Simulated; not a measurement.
# Gallium: reflectivity from infrared to ultraviolet

Gallium (Ga), space group Cmce (No. 64); a = 4.523 Å, b = 7.661 Å and c = 4.524 Å. The program computed the response with LDA, for independent particles, on a mesh of 10 × 10 × 8 k-points. The carriers enter as a Drude term with a damping of 0.03 eV, which is set by hand. The field points along the crystal's 7.66 Å period.

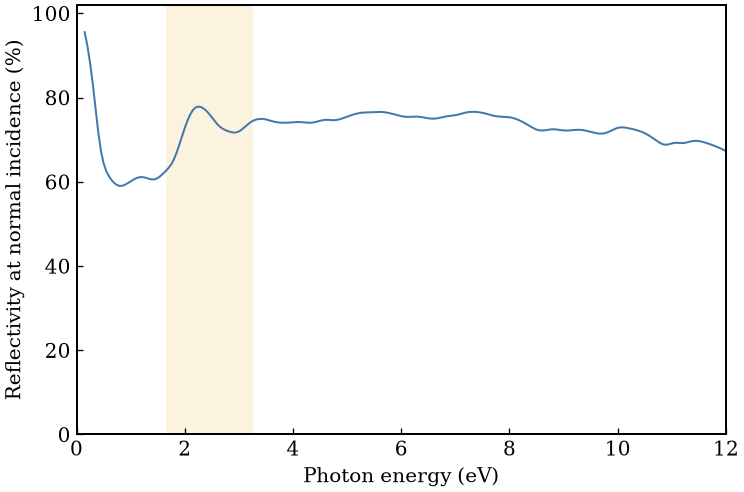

At 0.5 eV the metal reflects 64 % of the light. Within the visible range (shaded) the value runs between 63 and 78 %. It stays above one half up to 12 eV. The carriers alone would have a plasma energy of 3.2 eV; transitions between bands shape the curve as well.

Local fields are left out.

The run (SCF and optical response, LDA, Ga, 4 atoms, k-mesh 8×8×7, cutoff 420 eV, dense mesh 10×10×8) took 4.2 min on 4 threads of Arm Neoverse V1, shared host.
